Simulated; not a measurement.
# X-ray emission from the valence band of Al₄Cr

Al₄Cr, monoclinic, space group Cm (No. 8), a = 5.157 Å, b = 17.413 Å, c = 5.111 Å and β = 100.4°. Calculated with the PBEsol functional (a plane-wave cutoff of 420 eV and 6 × 6 × 6 k-points); the density of states was taken on 10 × 10 × 10 k-points. Moments: Cr 0.3 and 0.1 μB, all in one direction. Other orders can lie lower. Each emission line was made from the density of states around the emitting atom, broadened by 0.3 eV (Gaussian, full width), by the core hole's lifetime and by 0.05 eV more for each eV of depth, for the lifetime of the hole that is left in the band, without transition matrix elements; energies count from the Fermi level, not from the core level.

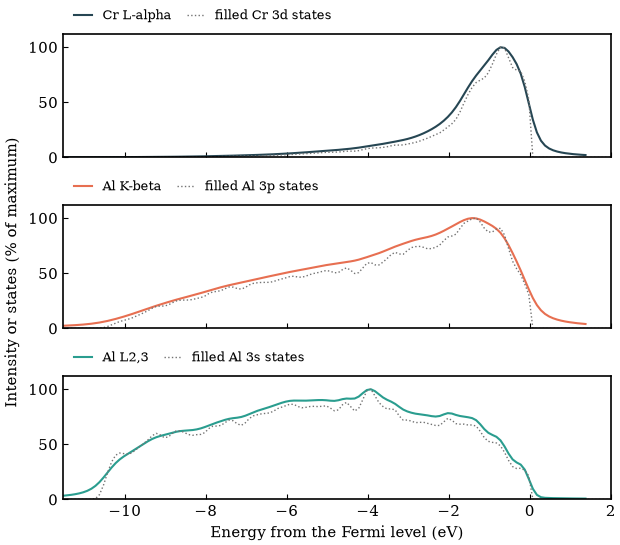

Maxima of at least 15 % of a line's height: Cr L-alpha at −0.7 eV; Al K-beta at −1.4 eV; Al L2,3 at −5.2 eV (90 %), −4.0 eV (100 %) and −2.0 eV (78 %). Each line shows only some of the states around its own atom: Cr L-alpha the d states of Cr; Al K-beta the p states of Al; Al L2,3 the s and d states of Al (this run's projection holds Al 3s alone).

Run time: 5.8 min on 4 threads of Arm Neoverse V2, shared host (SCF, bands and DOS, PBEsol, spin-polarised, Al4Cr, 15 atoms, k-mesh 6×6×6, cutoff 420 eV, dense mesh 10×10×10).
